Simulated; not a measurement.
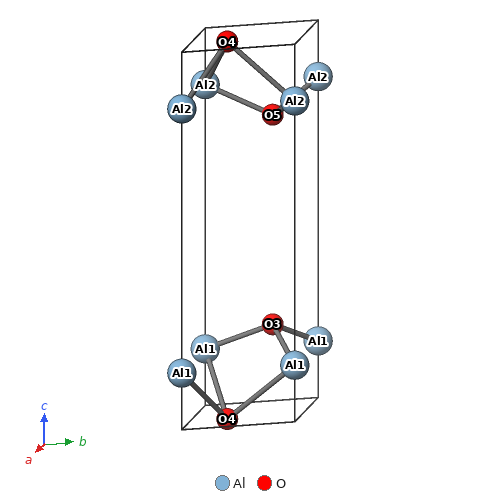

The system is Al2O3 (P-6m2, No. 187; 5 atoms in the cell); the picture shows the reference structure. 
- The cell is strained homogeneously, by one strain along x and y and another along z, with fractional coordinates fixed (x along [1 0 0], z along [0 0 1] of the conventional cell).
- Coordinates scanned: (1) strain along x and y; (2) strain along z.
- Grid: 5 × 5 points.
- Points are written as (first, second).
- Energies: meV/atom, counted from the unstrained cell.
- The reference cell is the one listed in the database, not relaxed at this level.
- These are results of an electronic-structure code, DFT LDA, scalar-relativistic, plane waves, PAW, not measurements. Settings: cutoff 420 eV, k-mesh 9×9×4 in the order of the run's cell vectors, gaussian smearing 0.05 eV, no spin polarisation.

Its coordinates:

```yaml
crystal:
  lattice:
    - [2.88432, 0.00000, 0.00000]
    - [-1.44216, 2.49790, 0.00000]
    - [0.00000, 0.00000, 9.33675]
  atoms:
    - { symbol: Al, position: [0.00000, 0.00000, 0.14999] }
    - { symbol: Al, position: [0.00000, 0.00000, 0.85001] }
    - { symbol: O, position: [0.33333, 0.66667, 0.22232] }
    - { symbol: O, position: [0.66667, 0.33333, 0.00000] }
    - { symbol: O, position: [0.33333, 0.66667, 0.77768] }
```

Range: strain along x and y from −8 to 8 %; strain along z from −8 to 8 %.

Q: Predict the map.

A: The lowest grid point is at (0 %, −4 %), −3.1 meV/atom from the unstrained cell. The bottom of the well lies between grid points, at about (−2 %, −2 %), about 11 meV/atom lower on the interpolated surface. It is the only kind of minimum in the scanned range. The highest grid point, (8 %, 8 %), lies 396 meV/atom above the lowest. Round the minimum the valley is somewhat tilted: raising strain along x and y shifts the best value of strain along z downwards (coupling k₁₂/√(k₁₁k₂₂) about 0.2). The gap on the k-mesh is 4.7 eV at the lowest point and runs from 2.6 to 7.0 eV over the map.

| strain along z ↓, strain along x and y → | −8 | −4 | 0 | 4 | 8 |
| --- | --- | --- | --- | --- | --- |
| 8 | 222 | 77 | 82 | 198 | 393 |
| 4 | 187 | 32 | 30 | 141 | 336 |
| 0 | 181 | 11 | 0 | 106 | 297 |
| −4 | 209 | 21 | −3 | 94 | 279 |
| −8 | 275 | 65 | 24 | 110 | 286 |

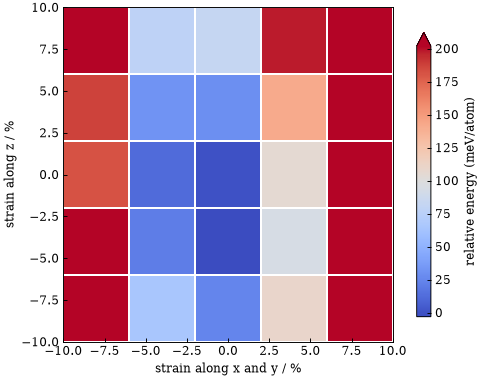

In the figure: one coloured cell a grid point, one colour for all values above the top of the scale.
